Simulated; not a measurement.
# Valence spectra of 1T-TiS₂ bilayer from ultraviolet to X-rays

1T-TiS₂ bilayer, a = 3.353 Å in the plane. A PBE calculation by the program (a plane-wave cutoff of 420 eV and 12 × 12 × 1 k-points). Each shell's density of states is weighted with its atomic cross section and its angular factor (unpolarised light, analyser at 60°) and broadened (Gaussian of 0.6 eV, Lorentzian of 0.1 eV growing by 0.08 eV per eV of depth). Atoms further below the surface count less.

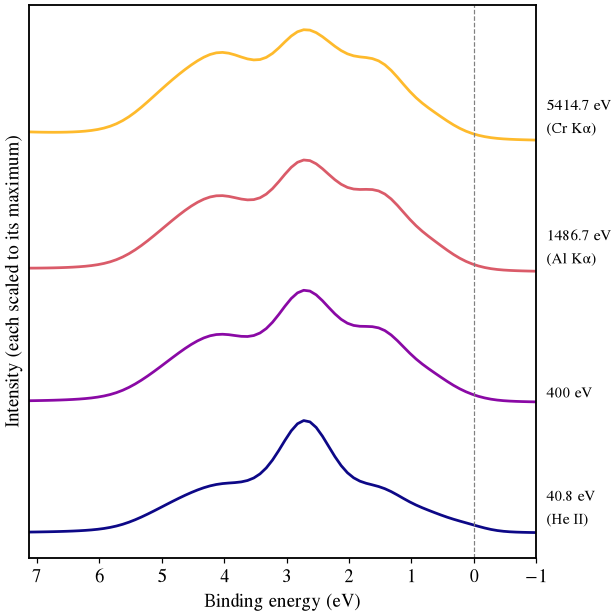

Shares of the plotted intensity:

| photon energy | S 3p (%) | Ti 3d (%) | S 3s (%) | Ti 4s (%) |
| --- | --- | --- | --- | --- |
| 40.8 eV (He II) | 22 | 76 | 1 | 0 |
| 400 eV | 75 | 20 | 4 | 1 |
| 1486.7 eV (Al Kα) | 78 | 8 | 12 | 2 |
| 5414.7 eV (Cr Kα) | 61 | 2 | 30 | 7 |

The strongest peak in the plot stays near 2.7 eV at every photon energy. S 3p gives 22 % of the plotted intensity at 40.8 eV and 61 % at 5414.7 eV. Another strong line lies outside the plot: S 3s at 12.1 eV (with 400, 1486.7 and 5414.7 eV photons).

The levels are Kohn–Sham ones, so measured peaks can lie elsewhere, and satellites and background are missing. Counted by oxidation states this would be a semiconductor: PBE makes gaps too small and may have closed this one.

Measured cost: 15 s on 2 threads of Intel Xeon Platinum 8259CL at 2.50GHz (Skylake/Cascade Lake), shared host (SCF, states at listed k-points, fields at the nuclei and DOS, PBE, TiS2, 6 atoms, k-mesh 12×12×1, cutoff 420 eV).
